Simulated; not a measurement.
# InPd: phonons at three volumes

InPd, cubic, space group Pm3̄m (No. 221), with a = 3.247 Å. Phonons computed with PBEsol in the unnamed code at this volume V and at 0.97 and 1.03 V.

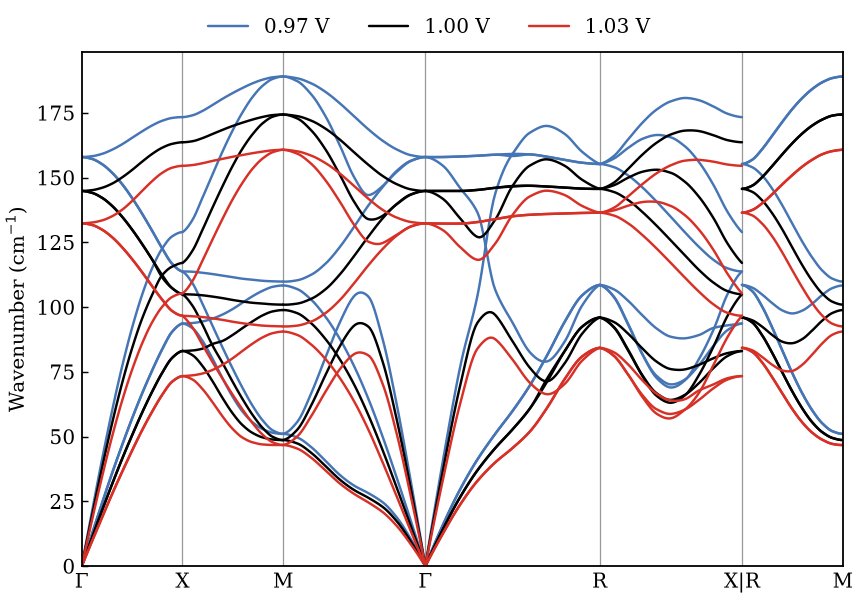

From 97 to 103 % of the volume the highest frequency goes from 189 cm⁻¹ to 161 cm⁻¹. Every branch softens as the crystal expands.

Wall times in the study that this comes from, which may hold more runs than are used here (unnamed code, PBEsol, InPd, 2 atoms, cutoff 420 eV), all on 4 threads of Arm Neoverse V1, shared host:

| run | k-mesh | q-mesh | runs | wall time |
| --- | --- | --- | --- | --- |
| SCF | 6×6×6 | – | 1 | 0.5 s |
| cell relaxation | 14×14×14 | – | 1 | 6.6 s |
| cell relaxation | 16×16×16 | – | 1 | 6.4 s |
| DFPT phonons | 16×16×16 | – | 1 | 21 s |
| DFPT phonons | 16×16×16 | 4×4×4 | 3 | 11 to 12 min each |
| SCF | 16×16×16 | – | 2 | 1.7 to 2.3 s each |
